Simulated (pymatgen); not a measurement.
# LiMnPO₄ seen with X-rays and with neutrons

LiMnPO₄ (space group I4̄, No. 82); a = 4.935 Å and c = 7.549 Å (computed by DFT). The two patterns below are simulations from the same structure, for Cu Kα₁ radiation (1.5406 Å) and neutrons of 1.5402 Å (without magnetic scattering). The axis Q = 4π sin θ/λ doesn’t depend on the wavelength, so lines of the same planes stand at the same place.

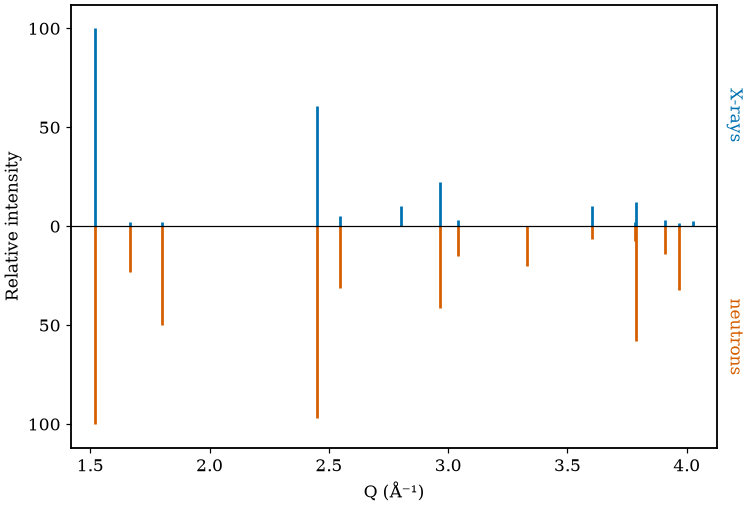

(101), at d = 4.131 Å, is the strongest line with both in the range shown. (110) goes from 2 % with X-rays to 50 % with neutrons. X-rays scatter from electrons, so Mn with 25 of them outweighs Li with 3, and the atoms' scattering falls off towards high Q. Neutrons scatter from nuclei, without such a fall-off, and with scattering lengths that have nothing to do with the number of electrons: −3.7 fm for Mn, 5.1 fm for P, 5.8 fm for O and −1.9 fm for Li. The negative sign of Mn and Li means a phase opposite to that of the other nuclei. Both patterns are scaled to their strongest line in the range shown; lines under about 1 % are missing. The run says nothing on whether this crystal structure is the stable one.

Measured cost of the runs behind these results (pymatgen, LiMnPO4), all on 1 thread of Arm Neoverse V1, shared host:

| run | wall time |
| --- | --- |
| X-ray powder pattern | 2 s |
| neutron powder pattern | 1.9 s |
